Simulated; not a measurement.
# Neighbours in Ba₂EuNbO₆, shell by shell

Ba₂EuNbO₆ in the cubic space group Fm3̄m; a = 8.407 Å. The picture shows the structure after relaxing cell and atoms with LDA.

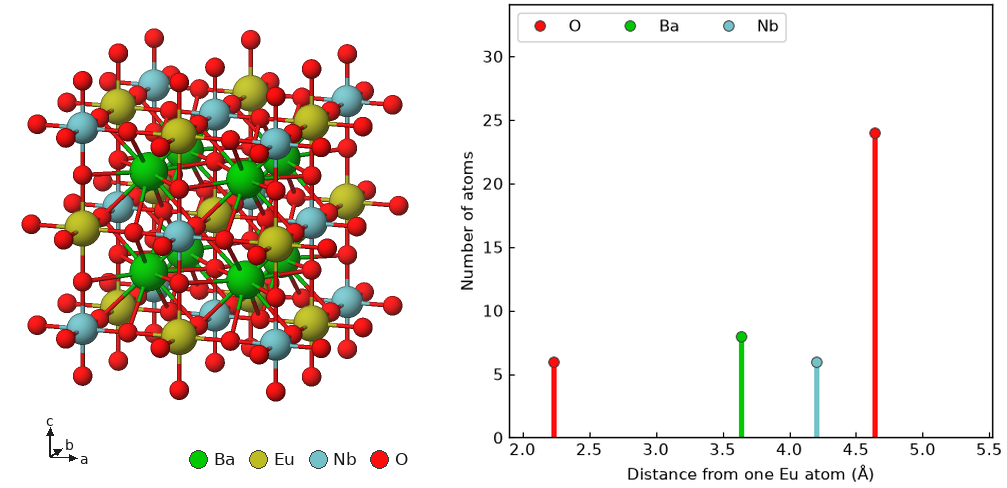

Counting outward from one Eu, the atoms come in shells: 6 O at 2.23 Å, 8 Ba at 3.64 Å, 6 Nb at 4.20 Å and 24 O at 4.64 Å. A pair distribution function has its peaks at these distances, each broadened by the atoms' motion.

| distance (Å) | element | atoms |
| --- | --- | --- |
| 2.232 | O | 6 |
| 3.640 | Ba | 8 |
| 4.204 | Nb | 6 |
| 4.643 | O | 24 |

The run says nothing on whether this crystal structure is the stable one.

The run (cell relaxation, LDA, spin-polarised, Ba2EuNbO6, 10 atoms, k-mesh 6×6×6, cutoff 420 eV) took 75 s on 4 threads of Arm Neoverse V1, shared host.
